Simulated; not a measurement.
# BeS: why a crystal expands when it is heated

BeS (space group F4̄3m, No. 216). Phonons at six volumes (PBE) give the vibrational free energy that is added to the static energy. Triangles mark the minima; the curves are shifted so that they don't overlap.

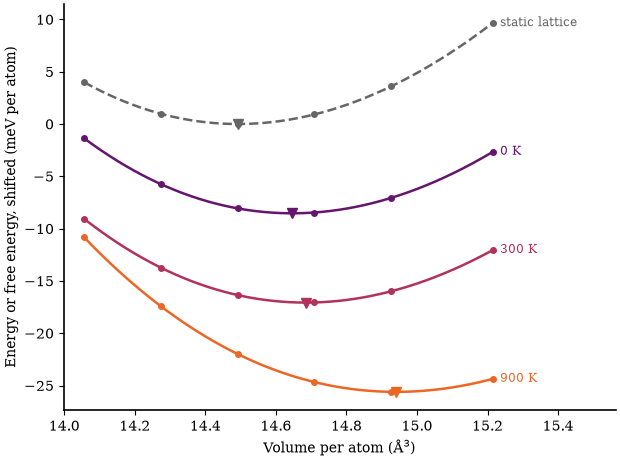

Zero-point vibrations alone move the best volume from 14.49 to 14.65 Å³ per atom, by 1.06 %. At 900 K the minimum lies at 14.94 Å³, 2.0 % above that at 0 K. Where phonons soften on expansion, a larger volume gains entropy, and with temperature that outweighs the elastic cost.

Values given without a source come from calculations.

Measured cost: 43 s on 2 threads of Arm Neoverse V2, shared host (DFPT phonons, PBE, BeS, 2 atoms, k-mesh 8×8×8, cutoff 420 eV, q-mesh 4×4×4).
